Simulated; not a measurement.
# SiO2 (P3_221): In_Si, q = 0, part 2 of 2

One charge state (0) of a substitutional impurity in SiO2 (P3_221), run in a cell of 72 host atoms with 1 Si taken out and 1 In put in.

Plane-wave PAW DFT, PBEsol; relaxation and single points of a defect supercell.

So far: The structure; Relaxation, PBEsol.

## 2. Relaxation, PBEsol (continued)

Level of this step: plane-wave PAW DFT, PBEsol; relaxation of all atoms of a defect supercell.

Step by step:

| step | energy less that of the first step (eV) | largest force component (eV/Å) |
| --- | --- | --- |
| 1 | 0.0000 | 22.2227 |
| 2 | -9.8565 | 6.7577 |
| 3 | -13.3395 | 2.1662 |
| 4 | -14.1804 | 0.6851 |
| 5 | -14.3563 | 0.1864 |
| 6 | -14.3934 | 0.1250 |
| 7 | -14.3965 | 0.0415 |
| 8 | -14.3970 | 0.0156 |

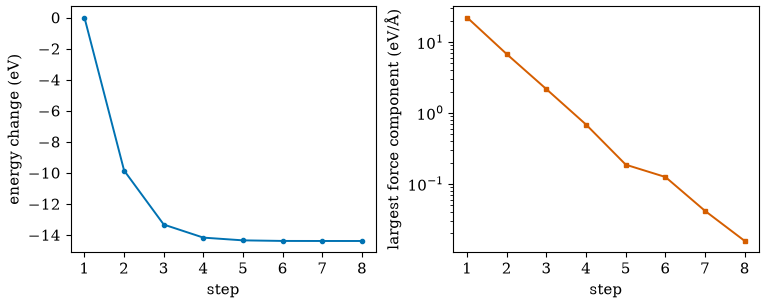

Energy and largest force along the relaxation.

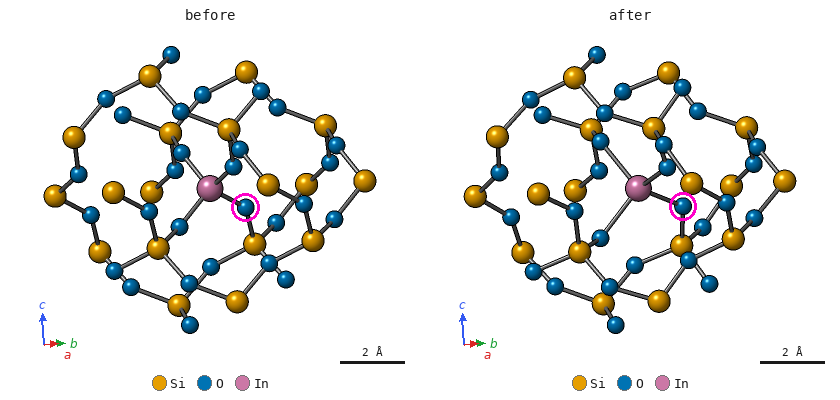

Before and after: the atoms that start within 5 Å of the centre. O5, which moves most, is ringed if it is among them.

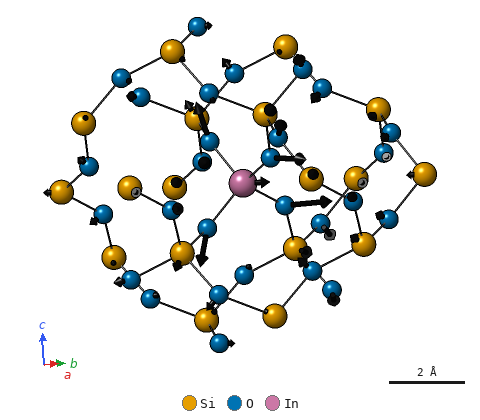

Displacements in the relaxation from the typed sites near the centre, exaggerated, the mean shift taken out; the longest in the cell stands for 0.54 Å.

The atoms that moved most (Å, from the sites as typed, ahead of the random displacement, the mean shift of all atoms taken out):

| atom | dx | dy | dz | length |
| --- | --- | --- | --- | --- |
| O5 | -0.090 | 0.530 | 0.022 | 0.538 |
| O17 | 0.504 | 0.166 | -0.036 | 0.532 |
| O15 | 0.086 | -0.150 | 0.373 | 0.411 |
| O7 | -0.185 | -0.015 | -0.352 | 0.398 |
| O51 | 0.279 | -0.068 | 0.150 | 0.324 |
| O25 | -0.198 | 0.200 | -0.146 | 0.317 |
| O27 | -0.181 | 0.089 | -0.136 | 0.243 |
| Si46 | 0.232 | -0.025 | 0.045 | 0.238 |

The largest force component ends at 0.0156 eV/Å, within the tolerance of 0.02 eV/Å. The energy fell by 14.40 eV, counted from the randomly displaced start.

Neighbours of In11 at the end:

| atom | distance (Å) |
| --- | --- |
| O5 | 1.995 |
| O17 | 2.000 |
| O7 | 2.007 |
| O15 | 2.008 |
| Si10 | 3.222 |
| Si3 | 3.227 |
| Si21 | 3.234 |
| Si46 | 3.247 |

## 3. Single point

Defect states can disperse in a cell of this size, so the energy is taken again at a 2×2×2 shifted mesh, on the relaxed structure. This run also reports how far each state near the gap is spread, and the spin density at the nuclei.

The sampling is now a 2×2×2 shifted mesh.

q0_M1.point/input.yaml reads:

```yaml
crystal:
  checkpoint: "../q0_M1.relax.run"
  host: checkpoint
basis:
  ecutwfc: 420
  xc_grid: 2
hamiltonian:
  xc: pbesol
kpoints:
  mp_grid: { grid: [2, 2, 2], shift: [0.5, 0.5, 0.5] }
magnetization:
  spin_polarized: true
  initial_magnetization: 1
  spin_locking: { lock_magnetization: hard }
scf:
  occupations: { method: fermi_dirac, width: 0.01 }
  max_iter: 60
output:
  forces: true
  eigenvalues: true
  charged_corrections:
    epsilon: [2.49, 2.49, 2.52]
    static_epsilon: [4.62, 4.62, 4.85]
    defect_position: [0.265601, 0.265601, 0.5]
  eigenstates: { localisation: true }
  populations: true
  efg: {}
  band_densities: [{ bands: [v1, v1] }, { bands: [c1, c1] }]
  write_density: true
  write_potential: true
  volumetric_format: npy
  elf: true
checkpoint:
  read: "../q0_M1.relax.run"
  write: "../q0_M1.point.run"
  compress: false
  write_wavefunctions: false
  write_every: 100000
```

Command:

```bash
$ dft run input.yaml --threads 8 --pin off --max-ram 22609MiB --backend cpu --events-out ev --progress --plain --runs-dir out
```

Numbers of over 12 decimals in the logs are rounded to 6 here.

The log of the run:

```text
[...]
crystal.checkpoint: the structure is that of <dir>, a `relax` run, at its step 8: its result, under pbesol at a charge of 0 e; 72 atoms read, 0 with a starting moment; crystal.structure_sha256 for this input is
In: output.efg is read without spin–orbit coupling, which moves field gradients at and beside such atoms by some per cent and up to a factor of two; PAW files take it under magnetization.noncollinear and magnetization.spin_orbit
[...]
Crystal: 72 atoms, lattice volume = 922.944 Å³
Basis set: ecut = 420 eV, 18049 PW (Γ), exchange–correlation on 144×144×150 points (8 copies of the dense FFT grid, shifted against one another)
Bands: 269, of which v1, the nominal top of the filled ones, is band 197 counted from 1 (196 counted from 0)
Symmetry: 1 space group operations
[...]
k-points: 4 of 8 (time reversal used)
[...]
Stability of the state it starts from, as read at its close in the collinear treatment: not read negative (Ritz values of 1 − χ₀K, real part plus size of imaginary part, from 0.75 to 0.77, by its mixing steps under no symmetry); [...]
Starting moments: Σ|m| = 1 μB on 72 of 72 sites; this step starts from the density that it was given
[...]
iter 1 solved again at ethr=1.61e-5 eV; its pass at ethr=3.10e-3 eV (dr2=6.34e-2 eV) is discarded
SCF iter   1: F=—  HF=-46815.124121 eV  |F-HF|=—  |Δ(HF+E_count)|=         —  Δρ=2.22e-3 (↑5.57e-5 ↓2.22e-3)  dr2=6.21e-2  dr2_m=1.04e-2  M=1.000 μB ∫|m|=1.097 μB  β_m=0.30  ethr=1.61e-5  ⟨swp⟩=5.0  Hψ=15359  notcnv=0
[...]
spin=Collinear: Kerker preconditioning applied to the charge; magnetization (m = ρ↑ − ρ↓) channel mixes plain (no charge-response kernel on spin).
SCF iter   2: F=—  HF=-46815.130733 eV  |F-HF|=—  |Δ(HF+E_count)|=   6.61e-3  Δρ=5.28e-3 (↑3.32e-4 ↓5.28e-3)  dr2=3.86e-1  dr2_m=5.49e-2  M=1.000 μB ∫|m|=1.106 μB  β_m=0.14  ethr=1.58e-5  ⟨swp⟩=2.0  Hψ=3347  notcnv=0  recentre
[...]
SCF iter  24: F=-46815.121693 eV  HF=-46815.121693 eV  |F-HF|=3.24e-9  |Δ(HF+E_count)|=  2.33e-10  Δρ=3.08e-7 (↑1.36e-7 ↓3.08e-7)  dr2=4.64e-9  dr2_m=1.38e-10  M=1.000 μB ∫|m|=1.093 μB  ethr=3.64e-12  ⟨swp⟩=6.0  Hψ=9160  notcnv=0
SCF 1 converged in 24 iterations: F = -46815.121693 eV  dr2 = 4.64e-9
[...]
SCF converged after 24 iterations
[...]
Magnetization: 1.0000 μB (197.0000 up, 196.0000 down)
Absolute magnetization: 1.0930 μB (∫|ρ↑−ρ↓|, with the PAW one-centre terms)
[...]
Per-site moments (μB) at R_I (Å): [(-8.636242236257636e-5, 0.667862), (-0.000149969, 0.669039), (-0.000726589, 0.662327), [... 69 left out ...]
Free energy (F): -46815.121693 eV
[...]
Internal energy: -46815.110725 eV  (E = F + TS)
E sigma→0 (E₀):  -46815.116209 eV
Entropy (-TS):   -0.010968 eV (-0.152 meV/atom)
Fermi energy:    2.637905 (↑ 5.203488, ↓ 2.637905) eV
[...]
--- Forces (eV/Å), atoms counted from 1 ---
  atom   1  Si     0.01450228    -0.01070970     0.01027298
  atom   2  Si     0.02471533    -0.02105547    -0.01236666
  atom   3  Si     0.02357882    -0.03508285     0.01024277
  [... 1 atom left out ...]
  atom   5  O     -0.01427181    -0.00406207    -0.01949144
  [... 1 atom left out ...]
  atom   7  O     -0.01624862    -0.01282279    -0.03089592
  [... 2 atoms left out ...]
  atom  10  Si     0.01110002    -0.00907226    -0.03403071
  atom  11  In     0.06819727     0.02908509     0.03386527
  [... 3 atoms left out ...]
  atom  15  O     -0.04470831    -0.01763826     0.02088875
  [... 1 atom left out ...]
  atom  17  O     -0.01573883    -0.01139123     0.02654843
  [... 3 atoms left out ...]
  atom  21  Si    -0.01948950     0.02604361     0.03742457
  [... 24 atoms left out ...]
  atom  46  Si    -0.02581370     0.00984580    -0.04954221
  [... 6 atoms left out ...]
  atom  53  O     -0.00557245     0.00751293    -0.01166687
  [... 19 atoms left out ...]
  max |Σ_I F_I| component: 1.51e-5 eV/Å
--- PAW observables at the nuclei: V_zz in 10²¹ V/m², potentials from the cell's mean, atoms counted from 1 ---
  [... 4 lines on atoms farther from the defect left out ...]
  atom   3  Si V_zz =    -1.689641   η = 0.2942   by run symmetry: allowed
            electrostatic potential = -1355.423226 V   contact ρ = 12752.725608 e/Å³   contact ρ_s (e/Å³): all electrons -0.056635, valence -0.057057
  [... 2 lines on atoms farther from the defect left out ...]
  atom   5  O  V_zz =    +5.256792   η = 0.2486   by run symmetry: allowed
[...]
atom   7  O  V_zz =    +6.174348   η = 0.5559   by run symmetry: allowed
[...]
atom  10  Si V_zz =    -1.660323   η = 0.3047   by run symmetry: allowed
[...]
atom  11  In V_zz =    +2.733874   η = 0.8679   by run symmetry: allowed
[...]
atom  15  O  V_zz =    +6.072250   η = 0.5694   by run symmetry: allowed
[...]
atom  17  O  V_zz =    +5.180047   η = 0.3370   by run symmetry: allowed
[...]
atom  21  Si V_zz =    -1.572150   η = 0.4595   by run symmetry: allowed
[...]
atom  46  Si V_zz =    -1.549602   η = 0.5173   by run symmetry: allowed
[...]
atom  53  O  V_zz =    +8.586223   η = 0.1890   by run symmetry: allowed
[...]
--- Band table (eV; the first three rows and the last of 8) ---
[...]
[... further k-points left out ...]
--- Löwdin populations: 72 sites ---
  site symbol       q [e]    m [muB]
     0     Si      2.2322    -0.0009
     1     Si      2.2324    -0.0013
     2     Si      2.2624    -0.0061
  [... 1 atom left out ...]
     4      O      6.7193     0.1586
  [... 1 atom left out ...]
     6      O      6.7188     0.1584
  [... 2 atoms left out ...]
     9     Si      2.2629    -0.0061
    10     In     11.7107    -0.0135
  [... 3 atoms left out ...]
    14      O      6.7173     0.1608
  [... 1 atom left out ...]
    16      O      6.7172     0.1658
  [... 3 atoms left out ...]
    20     Si      2.2621    -0.0072
  [... 24 atoms left out ...]
    45     Si      2.2619    -0.0074
  [... 6 atoms left out ...]
    52      O      6.7606     0.0236
  [... 19 atoms left out ...]
  spilling = 0.013102 (of n_electrons = 393.000000)
--- Band densities, each state counted as filled ---
  window                                       electrons  max residual (eV)  cut levels
  bands: [v1, v1]                    1.000000 + 1.000000             2.5e-8           0
  bands: [c1, c1]                    1.000000 + 1.000000             3.2e-5           0
```

Wall time 3 min (8 threads of Arm Neoverse V2, shared host); peak memory 8.2 GiB; 22 min of CPU time.

Under PBEsol at a 2×2×2 shifted mesh the largest force component on this structure is 0.07 eV/Å.

States next to the filling edge at the first k-point, on the run's own zero (eigenstates.tsv). The participation number counts the atoms that a state is spread over, of 72; bands count from 0.

| spin | band | energy (eV) | occupation | participation | largest share on | share |
| --- | --- | --- | --- | --- | --- | --- |
| down | 190 | 2.317 | 1.00 | 38.3 | O17 | 0.04 |
| down | 191 | 2.345 | 1.00 | 35.3 | O59 | 0.06 |
| down | 192 | 2.363 | 1.00 | 37.2 | O61 | 0.06 |
| down | 193 | 2.550 | 1.00 | 9.6 | O7 | 0.22 |
| down | 194 | 2.591 | 0.99 | 8.7 | O17 | 0.27 |
| down | 195 | 2.621 | 0.85 | 7.6 | O5 | 0.30 |
| down | 196 | 2.652 | 0.19 | 10.2 | O17 | 0.20 |
| down | 197 | 8.126 | 0.00 | 7.9 | In11 | 0.29 |
| down | 198 | 9.175 | 0.00 | 60.1 | In11 | 0.04 |
| down | 199 | 9.635 | 0.00 | 58.0 | O25 | 0.03 |
| down | 200 | 9.760 | 0.00 | 50.0 | O8 | 0.04 |
| up | 191 | 2.314 | 1.00 | 35.9 | O59 | 0.06 |
| up | 192 | 2.332 | 1.00 | 28.6 | O71 | 0.08 |
| up | 193 | 2.376 | 1.00 | 31.1 | O17 | 0.08 |
| up | 194 | 2.405 | 1.00 | 17.9 | O7 | 0.15 |
| up | 195 | 2.429 | 1.00 | 22.9 | O17 | 0.10 |
| up | 196 | 2.467 | 1.00 | 22.6 | O15 | 0.10 |
| up | 197 | 8.069 | 0.00 | 7.7 | In11 | 0.30 |
| up | 198 | 9.163 | 0.00 | 60.7 | In11 | 0.03 |
| up | 199 | 9.624 | 0.00 | 57.9 | O25 | 0.03 |
| up | 200 | 9.748 | 0.00 | 50.0 | O8 | 0.04 |
| up | 201 | 10.055 | 0.00 | 52.5 | O62 | 0.04 |

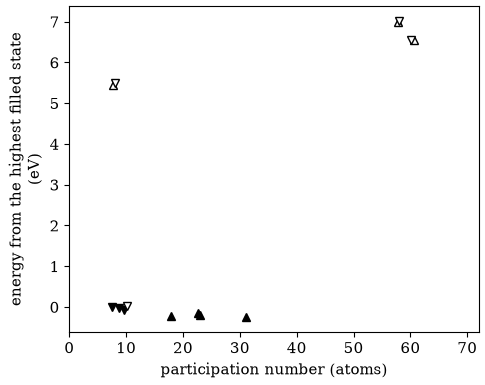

States next to the filling edge at the first k-point: energy against spread. Filled marks are occupied, open marks empty; triangles up and down are the spins.

Valence electrons by atom (Löwdin), nearest atoms first, with the excess over far atoms of the same element, which can also hold differences between inequivalent host sites (the log counts sites from 0):

| atom | distance from the centre (Å) | electrons | excess |
| --- | --- | --- | --- |
| In11 | 0.17 | 11.711 | - |
| O15 | 1.91 | 6.717 | -0.053 |
| O7 | 1.91 | 6.719 | -0.051 |
| O17 | 2.10 | 6.717 | -0.053 |
| O5 | 2.11 | 6.719 | -0.051 |
| Si10 | 3.14 | 2.263 | 0.028 |
| Si3 | 3.14 | 2.262 | 0.028 |
| Si46 | 3.29 | 2.262 | 0.027 |

The largest moments in the atoms' spheres: O17 0.11, O15 0.11, O7 0.11, O5 0.11, O49 0.03, O27 0.03 μB.

Contact couplings A = (2/3) μ0 ge μB gN μN ρs / (2S h), for each element's most abundant magnetic isotope:

| atom | isotope | distance from the centre (Å) | contact spin density (e/Å³) | A (MHz) |
| --- | --- | --- | --- | --- |
| In11 | 115In | 0.17 | -1.12 | -162.9 |
| Si46 | 29Si | 3.29 | -0.0732 | 9.6 |
| Si21 | 29Si | 3.30 | -0.0707 | 9.3 |
| Si10 | 29Si | 3.14 | -0.0574 | 7.6 |
| Si3 | 29Si | 3.14 | -0.0566 | 7.5 |
| O17 | 17O | 2.10 | 0.0402 | -3.6 |
| O5 | 17O | 2.11 | 0.0380 | -3.4 |
| O15 | 17O | 1.91 | 0.0318 | -2.9 |
| O7 | 17O | 1.91 | 0.0300 | -2.7 |
| Si66 | 29Si | 5.51 | -0.0165 | 2.2 |

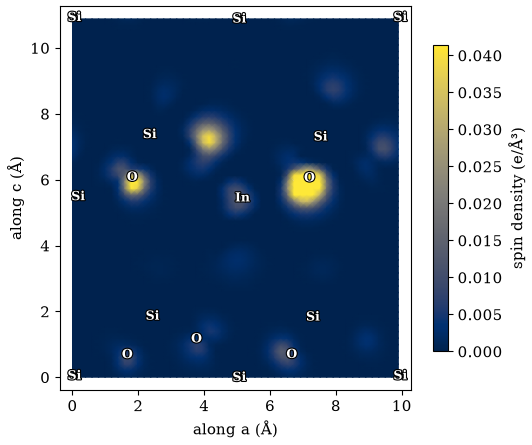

Spin density in the ac plane at fractional y = 0.265, through the centre, with atoms of Si and O and In within 0.45 Å of it.

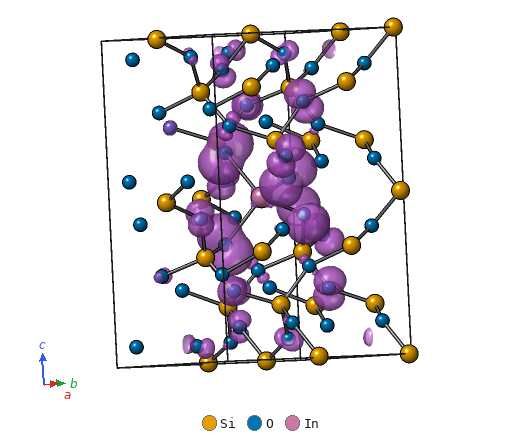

Surface of spin density = 0.0092 e/Å³, which holds about 70 % of the integral of its size. Bonds to atoms that aren't drawn are left out.

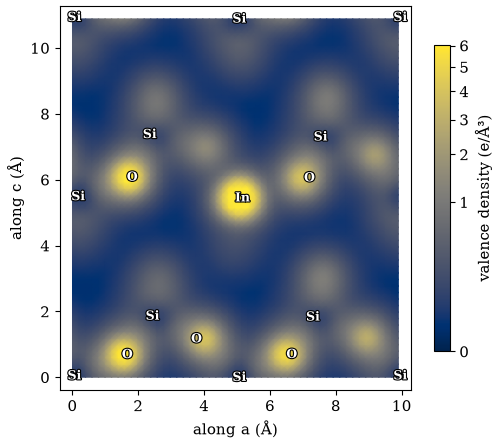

Valence density in the ac plane at fractional y = 0.265, through the centre, with atoms of Si and O and In within 0.45 Å of it. It is the smooth field of the valence electrons, not physical close to the nuclei. The colour scale is stretched toward low values.

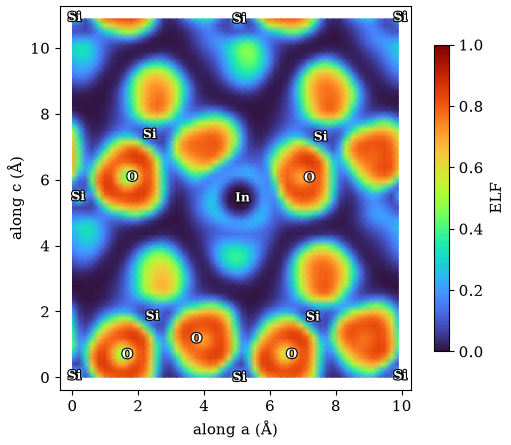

ELF in the ac plane at fractional y = 0.265, through the centre, with atoms of Si and O and In within 0.45 Å of it. It is the smooth field of the valence electrons, not physical close to the nuclei.

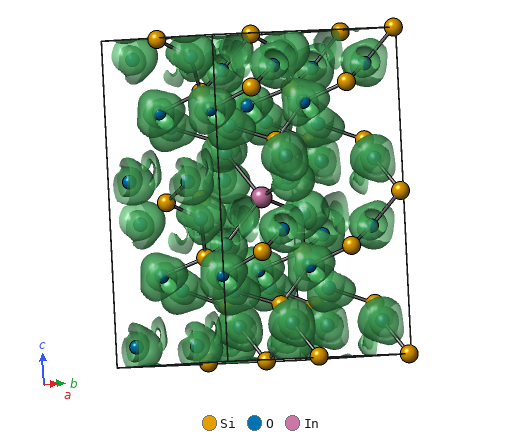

Surface of ELF = 0.8. Bonds to atoms that aren't drawn are left out.

From the caveats of place-levels on the PBEsol run of this state at a 2×2×2 shifted mesh, each cut to its opening words:

- charge 0 (1 μB): its displacements don't fall off away from the defect: farther atoms stand 0.089 Å off the host's places

## 4. Outcome

* charge: 0
* total moment: 1.00 μB, locked in the input
* energy gained in the first finished relaxation of this state as set up: 14.40 eV, from the randomly displaced start
* largest displacement from the ideal sites: 0.54 Å
* neighbours of In11: O 1.99, O 2.00, O 2.01, O 2.01, Si 3.22, Si 3.23, Si 3.23, Si 3.25 Å
* move of In11 off its site: 0.18 Å
* states at the filling edge: filled in part
* largest moment in an atom's sphere: 0.11 μB on O17; 3 others come within a tenth of that

In words: At charge 0 the cell relaxes by 14.40 eV from its start (a figure that depends in part on that start) in its first finished relaxation; after the last one (PBEsol) atoms stand up to 0.54 Å from the ideal sites. place-levels (PBEsol) holds charge 0 at 1 μB, and puts (0/−1) at 0.70 eV above the valence top, with a gap of 5.72 eV. The energy fell by 14.397 eV from the randomly displaced start; against the sites as typed, O5 ends farthest off, by 0.54 Å, once the mean shift is taken out. Under PBEsol at a 2×2×2 shifted mesh, some levels at the filling edge are filled in part, under a smearing of 0.01 eV. Keep in mind: PBEsol makes the gap too small and tends to spread out bound carriers; spin–orbit coupling, which can matter with heavy atoms, is left out.

[Logs are printed without paths, hosts, clocks, repeated set-up lines and the standing remarks that a program may print on its own settings, such as how far it seeks lower states.]

[Hosts, paths, dates, database ids (printed as entryN), source tags and the programs' standing remarks are cut or masked in the printed files.]

[A defect's name tells the site on which it was built; relaxed atoms can leave that site.]

[For some hosts the program warned that the k-mesh of the response run may be too coarse for force constants and the static dielectric constant; such warnings are not shown here.]
